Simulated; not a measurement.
# Direct or indirect: Te2Mo (P6_3/mmc)

```
CELL_PARAMETERS angstrom
3.51820 0.00000 0.00000
-1.75910 3.04685 0.00000
0.00000 0.00000 13.97360
ATOMIC_POSITIONS crystal
Te 0.66667 0.33333 0.37900
Te 0.33333 0.66667 0.87900
Te 0.66667 0.33333 0.12100
Te 0.33333 0.66667 0.62100
Mo 0.66667 0.33333 0.75000
Mo 0.33333 0.66667 0.25000
```

Method: PBE, independent particles, without spin-orbit coupling, line width 0.1 eV (Gaussian). The band structure gives a fundamental gap of 0.71 eV. The spectrum of vertical transitions near the edge:

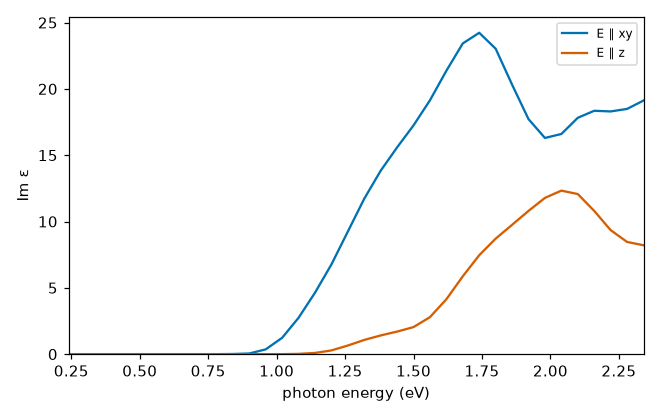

(1) Is the gap direct or indirect, and about where do vertical transitions set in?

Answers

(1) Indirect, by the band path, whose least direct gap is 1.04 eV. The curves fit this: they stay near zero above 0.71 eV and rise only from about 1.0 eV, though a forbidden direct transition would look alike. Lines are broadened by 0.1 eV, which spreads the edge, and phonons, which would give weak absorption from the fundamental gap up, are left out.

Measured cost of the runs behind these results (PBE, Te2Mo, 6 atoms, k-mesh 7×7×2, cutoff 420 eV), all on 4 threads of Arm Neoverse V1, shared host:

| run | dense mesh | wall time |
| --- | --- | --- |
| SCF and bands | – | 6.8 s |
| SCF and optical response | 9×9×2 | 3.3 min |

[Logs are printed without paths, hosts, clocks, repeated set-up lines and the standing remarks that a program may print on its own settings, such as how far it seeks lower states.]
